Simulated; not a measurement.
Run report: SiNH5SO2, molecular dynamics (part 1 of 2)

- system: SiNH5SO2, SMILES N[Si](O)(O)S
- method: RKS PBE-d3bjatm/def2-SVP

The geometry comes from this level: PBE0-D4/def2-TZVP. Figures and captions count atoms from 1; the log counts them from 0 in places.

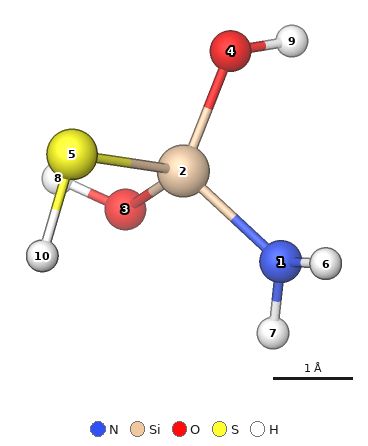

**Figure 1.** The starting structure (ball-and-stick view, seen at a tilt; atoms are numbered from 1 in the order of the input). Bond lengths as drawn: H–N 1.01 Å, H–O 0.96 Å, H–S 1.34 Å, N–Si 1.70 Å, O–Si 1.64 Å and S–Si 2.14 Å.

### Input file
```yaml
crystal:
  periodic: [false, false, false]
  atoms:
    - {symbol: N, position_ang: [-1.185796, -0.324689, -0.802907]}
    - {symbol: Si, position_ang: [0.084334, 0.035427, 0.264555]}
    - {symbol: O, position_ang: [1.033179, -1.295582, 0.145415]}
    - {symbol: O, position_ang: [-0.473055, 0.355770, 1.768412]}
    - {symbol: S, position_ang: [1.208623, 1.817276, -0.084032]}
    - {symbol: H, position_ang: [-1.888521, 0.359114, -1.027047]}
    - {symbol: H, position_ang: [-1.033463, -0.976063, -1.554814]}
    - {symbol: H, position_ang: [1.913566, -1.213538, 0.515110]}
    - {symbol: H, position_ang: [-1.144713, -0.244164, 2.098890]}
    - {symbol: H, position_ang: [1.569046, 1.435247, -1.320683]}
basis:
  gaussian: {orbitals: def2-SVP}
hamiltonian: {xc: {name: PBE}, dispersion: d3bjatm}
md: {timestep: 1 fs, n_steps: 20, ensemble: nve, temperature: 500, initial_velocities: maxwell_boltzmann, seed: 636}
```

Machine: 4 threads of Arm Neoverse V1, 23 GiB of memory available, shared host.

Launched with:
```bash
dft run in.yaml --threads 4 --pin off --events-out ev --progress --plain --max-ram 10444MiB
```

### Output
```
Functional definition: PBE
  name "PBE"
  cite "Perdew, Burke & Ernzerhof, Phys. Rev. Lett. 77, 3865 (1996) doi:10.1103/PhysRevLett.77.3865"
  parent pbe
  parameter kappa = 0.804
  parameter beta = 0.06672455060314922
  exchange = pbe_x(kappa = kappa, mu = beta*pi^2/3)
  correlation = pbe_c(beta = beta)
1149 factors; their error is unknown
mean field evaluation 1: about -24342.0449 eV, gradient 9.3e1 eV
mean field evaluation 2: about -24301.6750 eV, gradient 1.6e2 eV
mean field evaluation 4: about -24357.4014 eV, gradient 7.9e0 eV
mean field evaluation 8: about -24357.5651 eV, gradient 2.7e-1 eV
mean field evaluation 16: about -24357.4960 eV, gradient 2.8e-4 eV
mean field -24357.49595410 eV, -895.1214662094 hartree, gradient 2.0e-5 eV, S^2 0.000000; 0 other end points of the search recorded, 0 dependent functions left out
the calculation of the forces begins
reference -24357.49598645 eV, -895.1214673982 hartree; 29, 29 occupied and 74, 74 virtual orbitals, 1149 factors
md step     0: t =     0.00 fs  T =   500.0 K  F+E_penalty+E_count = -24357.73001857 eV  E_kin = 0.517040 eV  conserved = -24357.21297857 eV  (28 SCF iters)
these checks for a lower state are left out or cut short: starts, cluster_reference, orbital_swaps, neighbouring_geometries, increment
1149 factors; their error is unknown
mean field -24357.46328935 eV, -895.1202658019 hartree, gradient 1.5e-5 eV, S^2 0.000000; 0 other end points of the search recorded, 0 dependent functions left out
[... from here on the field's lines of each further geometry are left out, up to the last ...]
md step     1: t =     1.00 fs  T =   472.1 K  F+E_penalty+E_count = -24357.69736770 eV  E_kin = 0.488213 eV  conserved = -24357.20915512 eV  (30 SCF iters, 3 dispersion substeps)
md step     2: t =     2.00 fs  T =   402.6 K  F+E_penalty+E_count = -24357.62079107 eV  E_kin = 0.416280 eV  conserved = -24357.20451132 eV  (29 SCF iters, 3 dispersion substeps)
md step     3: t =     3.00 fs  T =   354.6 K  F+E_penalty+E_count = -24357.57061488 eV  E_kin = 0.366697 eV  conserved = -24357.20391746 eV  (29 SCF iters, 3 dispersion substeps)
md step     4: t =     4.00 fs  T =   345.3 K  F+E_penalty+E_count = -24357.56151234 eV  E_kin = 0.357081 eV  conserved = -24357.20443140 eV  (30 SCF iters, 3 dispersion substeps)
md step     5: t =     5.00 fs  T =   362.1 K  F+E_penalty+E_count = -24357.58177089 eV  E_kin = 0.374415 eV  conserved = -24357.20735541 eV  (30 SCF iters, 3 dispersion substeps)
md step     6: t =     6.00 fs  T =   364.7 K  F+E_penalty+E_count = -24357.58709558 eV  E_kin = 0.377175 eV  conserved = -24357.20992050 eV  (29 SCF iters, 3 dispersion substeps)
md step     7: t =     7.00 fs  T =   332.9 K  F+E_penalty+E_count = -24357.54914996 eV  E_kin = 0.344260 eV  conserved = -24357.20489043 eV  (28 SCF iters, 3 dispersion substeps)
md step     8: t =     8.00 fs  T =   320.7 K  F+E_penalty+E_count = -24357.53487862 eV  E_kin = 0.331603 eV  conserved = -24357.20327596 eV  (29 SCF iters, 3 dispersion substeps)
md step     9: t =     9.00 fs  T =   342.0 K  F+E_penalty+E_count = -24357.56308146 eV  E_kin = 0.353614 eV  conserved = -24357.20946781 eV  (30 SCF iters, 3 dispersion substeps)
md step    10: t =    10.00 fs  T =   338.2 K  F+E_penalty+E_count = -24357.55776943 eV  E_kin = 0.349714 eV  conserved = -24357.20805549 eV  (28 SCF iters, 3 dispersion substeps)
md step    11: t =    11.00 fs  T =   312.6 K  F+E_penalty+E_count = -24357.52845393 eV  E_kin = 0.323292 eV  conserved = -24357.20516236 eV  (29 SCF iters, 3 dispersion substeps)
md step    12: t =    12.00 fs  T =   301.5 K  F+E_penalty+E_count = -24357.51626613 eV  E_kin = 0.311745 eV  conserved = -24357.20452070 eV  (29 SCF iters, 3 dispersion substeps)
md step    13: t =    13.00 fs  T =   318.6 K  F+E_penalty+E_count = -24357.53392787 eV  E_kin = 0.329420 eV  conserved = -24357.20450802 eV  (29 SCF iters, 3 dispersion substeps)
md step    14: t =    14.00 fs  T =   358.4 K  F+E_penalty+E_count = -24357.57772821 eV  E_kin = 0.370565 eV  conserved = -24357.20716294 eV  (29 SCF iters, 3 dispersion substeps)
md step    15: t =    15.00 fs  T =   382.5 K  F+E_penalty+E_count = -24357.60626138 eV  E_kin = 0.395488 eV  conserved = -24357.21077328 eV  (29 SCF iters, 3 dispersion substeps)
md step    16: t =    16.00 fs  T =   355.7 K  F+E_penalty+E_count = -24357.57496461 eV  E_kin = 0.367772 eV  conserved = -24357.20719270 eV  (29 SCF iters, 3 dispersion substeps)
md step    17: t =    17.00 fs  T =   324.8 K  F+E_penalty+E_count = -24357.53783680 eV  E_kin = 0.335877 eV  conserved = -24357.20196014 eV  (29 SCF iters, 3 dispersion substeps)
md step    18: t =    18.00 fs  T =   344.7 K  F+E_penalty+E_count = -24357.56282560 eV  E_kin = 0.356496 eV  conserved = -24357.20632958 eV  (29 SCF iters, 3 dispersion substeps)
md step    19: t =    19.00 fs  T =   373.6 K  F+E_penalty+E_count = -24357.59576506 eV  E_kin = 0.386299 eV  conserved = -24357.20946656 eV  (30 SCF iters, 3 dispersion substeps)
the calculation of the forces begins
reference -24357.35220473 eV, -895.1161835176 hartree; 29, 29 occupied and 74, 74 virtual orbitals, 1149 factors
1149 factors; their error is unknown
mean field evaluation 192: about -24357.4218 eV, gradient 1.2e-1 eV
mean field -24357.35217189 eV, -895.1161823106 hartree, gradient 1.6e-5 eV, S^2 0.000000; 1 other end points of the search recorded, 0 dependent functions left out
the calculation of the forces begins
reference -24357.35220473 eV, -895.1161835176 hartree; 29, 29 occupied and 74, 74 virtual orbitals, 1149 factors
md step    20: t =    20.00 fs  T =   360.7 K  F+E_penalty+E_count = -24357.58232150 eV  E_kin = 0.372952 eV  conserved = -24357.20936929 eV  (29 SCF iters, 3 dispersion substeps)
```

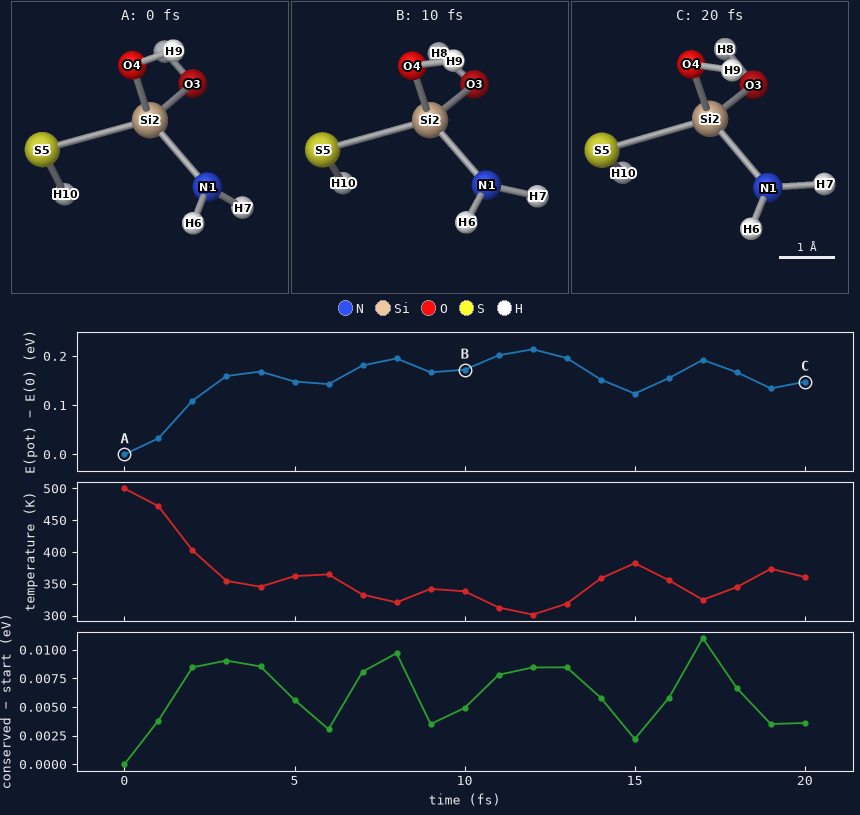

**Figure 2.** Frames of the molecular dynamics (ball-and-stick, seen at a tilt) above the curves, on which the letters mark them. The trajectory kept here has 21 frames over 20 fs. The temperature starts at 500 K, ranges from 301 to 500 K and averages 343 K over the second half. The potential energy ends 0.148 eV above its first value. The conserved quantity stays within 0.011 eV. After an unweighted best fit of the last frame on the first, the root-mean-square displacement is 0.30 Å, and H7 has moved furthest (0.70 Å).

```
Total energy: -24357.58235434 eV, -895.1246413598 hartree
Atom 0 at    -1.231967    -0.306862    -0.805906 Å, force     0.429535    -1.371530     0.218590 eV/Å
Atom 1 at     0.113438     0.020022     0.268641 Å, force    -0.954233    -0.005325     0.187944 eV/Å
Atom 2 at     1.119236    -1.335239     0.063222 Å, force    -1.178803     0.472765    -0.046419 eV/Å
Atom 3 at    -0.546183     0.395085     1.822100 Å, force     1.369477    -0.209062    -0.957638 eV/Å
Atom 4 at     1.206231     1.832061    -0.085546 Å, force     0.160775    -0.134631    -0.194172 eV/Å
Atom 5 at    -1.860798     0.420247    -1.144712 Å, force    -0.042449    -0.105240     0.011877 eV/Å
Atom 6 at    -1.525049    -1.302782    -1.015937 Å, force     0.391819     1.506315     0.133507 eV/Å
Atom 7 at     1.947968    -1.241121     0.537104 Å, force     0.653807     0.025605     0.439167 eV/Å
Atom 8 at    -1.396378    -0.053733     1.843800 Å, force    -0.712869    -0.310926     0.120865 eV/Å
Atom 9 at     1.951736     1.254681    -1.080354 Å, force    -0.117059     0.132030     0.086280 eV/Å
Dipole moment:    -0.197013    -0.321861    -0.203103 e Å
```

### Trajectory as extended XYZ (Å, eV, eV/Å), 21 frames, from step=0 to step=20
```
10
Properties=species:S:1:pos:R:3:forces:R:3 step=0 time_fs=0.0 energy=-24357.73002 temperature=500.0
N    -1.1858   -0.3247   -0.8029   -0.2159  -0.1895   0.1670
Si    0.0843    0.0354    0.2646    0.0472   0.4427  -0.3781
O     1.0332   -1.2956    0.1454    0.0406  -1.0375  -0.3696
O    -0.4731    0.3558    1.7684    0.1128   0.7125   0.8719
S     1.2086    1.8173   -0.0840    0.1199   0.5320   0.3705
H    -1.8885    0.3591   -1.0270   -0.4712   0.4560  -0.1533
H    -1.0335   -0.9761   -1.5548    0.0977  -0.4325  -0.5135
H     1.9136   -1.2135    0.5151    0.6224   0.0963   0.2670
H    -1.1447   -0.2442    2.0989   -0.4820  -0.4434   0.1810
H     1.5690    1.4352   -1.3207    0.1284  -0.1366  -0.4429
10
Properties=species:S:1:pos:R:3:forces:R:3 step=1 time_fs=1.0 energy=-24357.69737 temperature=472.1
N    -1.1784   -0.3217   -0.7935   -0.8348  -0.9762  -1.5028
Si    0.0817    0.0361    0.2653    0.5061   0.2737  -0.3840
O     1.0372   -1.2993    0.1395   -0.5808  -0.8729  -0.5252
O    -0.4759    0.3563    1.7654    0.5615   1.1155   0.7638
S     1.2077    1.8173   -0.0833    0.2756   0.3797  -0.1336
H    -1.8820    0.3753   -1.0301   -0.0894   0.0782  -0.0162
H    -1.0708   -1.0244   -1.5623   -0.0144   0.7090   0.7995
H     1.9005   -1.1923    0.5177    1.1779   0.1156   0.5006
H    -1.1501   -0.2294    2.0825   -0.9658  -0.8353   0.4171
H     1.5990    1.4213   -1.3303   -0.0361   0.0127   0.0807
10
Properties=species:S:1:pos:R:3:forces:R:3 step=2 time_fs=2.0 energy=-24357.62079 temperature=402.6
N    -1.1715   -0.3194   -0.7852   -1.6045  -1.3779  -2.6625
Si    0.0793    0.0368    0.2660    0.9420   0.1040  -0.3584
O     1.0409   -1.3035    0.1334   -0.4891  -0.6534  -0.3849
O    -0.4785    0.3575    1.7629    0.4762   1.0550   0.9243
S     1.2068    1.8174   -0.0827    0.4292   0.2428  -0.5690
H    -1.8763    0.3923   -1.0332    0.2888  -0.3115   0.1274
H    -1.1082   -1.0659   -1.5621    0.0415   1.4747   1.5855
H     1.8987   -1.1700    0.5251    1.0172   0.0705   0.4313
H    -1.1647   -0.2226    2.0701   -0.9025  -0.7535   0.3731
H     1.6285    1.4074   -1.3391   -0.1987   0.1491   0.5331
10
Properties=species:S:1:pos:R:3:forces:R:3 step=3 time_fs=3.0 energy=-24357.57062 temperature=354.6
N    -1.1658   -0.3180   -0.7787   -2.2397  -1.4395  -3.2054
Si    0.0771    0.0376    0.2665    1.3146  -0.0671  -0.3169
O     1.0443   -1.3081    0.1269    0.1574  -0.3441   0.0127
O    -0.4807    0.3593    1.7609   -0.1001   0.5978   1.2903
S     1.2061    1.8176   -0.0822    0.5453   0.1456  -0.8591
H    -1.8678    0.4063   -1.0352    0.5079  -0.5545   0.2250
H    -1.1452   -1.0933   -1.5468    0.1749   1.7594   1.8186
H     1.9066   -1.1469    0.5366    0.2971  -0.0749   0.0954
H    -1.1879   -0.2230    2.0613   -0.3318  -0.2683   0.1035
H     1.6562    1.3950   -1.3429   -0.3256   0.2456   0.8359
10
Properties=species:S:1:pos:R:3:forces:R:3 step=4 time_fs=4.0 energy=-24357.56151 temperature=345.3
N    -1.1616   -0.3176   -0.7744   -2.5630  -1.2133  -3.1297
Si    0.0755    0.0384    0.2670    1.5935  -0.2385  -0.2760
O     1.0478   -1.3129    0.1205    0.8507   0.0085   0.4532
O    -0.4830    0.3615    1.7597   -0.7739   0.0721   1.6448
S     1.2056    1.8178   -0.0819    0.6034   0.0957  -0.9791
H    -1.8545    0.4149   -1.0350    0.5023  -0.5737   0.2448
H    -1.1806   -1.1039   -1.5140    0.3041   1.5469   1.5574
H     1.9174   -1.1246    0.5490   -0.4732  -0.2685  -0.2889
H    -1.2143   -0.2260    2.0535    0.3531   0.2805  -0.1899
H     1.6808    1.3850   -1.3386   -0.3970   0.2903   0.9634
10
Properties=species:S:1:pos:R:3:forces:R:3 step=5 time_fs=5.0 energy=-24357.58177 temperature=362.1
N    -1.1591   -0.3181   -0.7722   -2.4941  -0.6231  -2.4040
Si    0.0743    0.0391    0.2673    1.7654  -0.4046  -0.2461
O     1.0518   -1.3177    0.1144    1.2318   0.3329   0.7632
O    -0.4858    0.3637    1.7594   -1.2093  -0.2730   1.8280
S     1.2052    1.8181   -0.0820    0.5913   0.0945  -0.9271
H    -1.8364    0.4181   -1.0324    0.2744  -0.3568   0.1767
H    -1.2130   -1.0997   -1.4663    0.3585   0.7545   0.7988
H     1.9237   -1.1049    0.5586   -0.9307  -0.4342  -0.5425
H    -1.2374   -0.2263    2.0439    0.8141   0.6315  -0.3607
H     1.7015    1.3777   -1.3251   -0.4015   0.2784   0.9138
```

Cost: the run behind this (10 atoms in its input) took 23 s on 4 threads of Arm Neoverse V1. The machine was shared, and the program was a development build.
